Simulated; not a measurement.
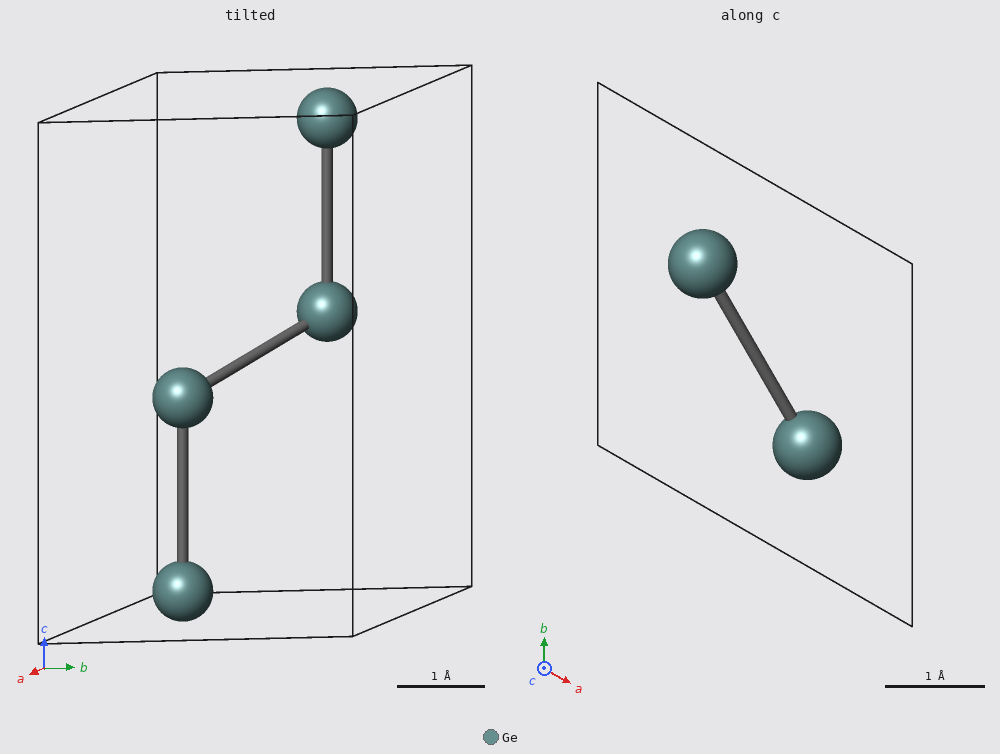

Shown here is a ball-and-stick view of the crystal, taken slightly off an axis and along the c axis. Lines trace the edges of the conventional unit cell. Cell: a = 3.666 Å, b = 3.666 Å, c = 6.105 Å, α = 90.00°, β = 90.00°, γ = 120.00°.

Summary of the structure:

- The element is germanium.
- The lattice is primitive hexagonal and the space group P6_3/mmc (No. 194).
- Its structure type: hexagonal diamond (lonsdaleite type).
- The cell holds four atoms.
- Each Ge atom is coordinated by four Ge in a tetrahedral arrangement at about 2.3 Å.
- The bonds build a three-dimensional framework.

The model was built from a structure listed in the Materials Project. It was relaxed with the program, DFT PBE, scalar-relativistic, plane waves, PAW under a constraint or pressure on the cell, so some stress remains.

At this level of theory the cell isn't at rest (compressed, at 35 GPa), so its distances can differ from those at equilibrium, the more so the softer the solid.

Time and hardware: the PBE cell relaxation behind this (4 atoms in its input) needed 29 s of wall time on one thread of AMD EPYC 9R45 (Zen 5), with a peak memory of 0.55 GiB. The host was shared, so the time is rough. The program was a development build.
